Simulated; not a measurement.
# Which phonons couple to the electrons of NbC

Niobocarbide (NbC), cubic, space group Fm3̄m (No. 225), a = 4.485 Å. Computed with PBE: phonons by linear response on 6 × 6 × 6 wavevectors and couplings interpolated to a 40 × 40 × 40 mesh, at the computed lattice constants.

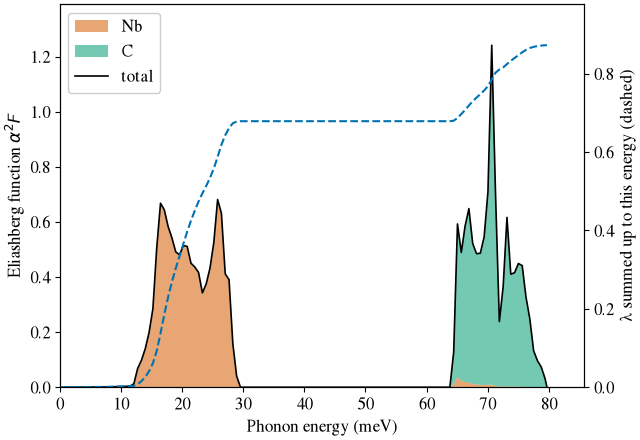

α²F counts the phonons at each energy, weighted by how strongly they scatter electrons at the Fermi level; λ is twice the integral of α²F(ω)/ω. The dashed line ends at λ = 0.87. Phonons under 21.8 meV supply half of it. Nb accounts for 77 % of λ. The logarithmic mean of the phonon energies, weighted by the coupling, is 26.2 meV. With μ* = 0.1 for the Coulomb repulsion the Allen–Dynes formula turns these numbers into a superconducting transition near 18 K, an estimate that depends strongly on λ and μ*. The density of states at the Fermi level is 0.37 per eV, spin and cell. Halving the mesh of the coupling within this run changes λ by 2 %, so it is settled no better than that.

The run (DFPT phonons and electron-phonon coupling, PBE, NbC, 2 atoms, k-mesh 24×24×24, cutoff 420 eV, q-mesh 6×6×6, dense mesh 40×40×40) took 3.5 min on 1 × NVIDIA GB200 (shared by up to 2 runs) with 16 threads of Arm Neoverse V2, shared host.
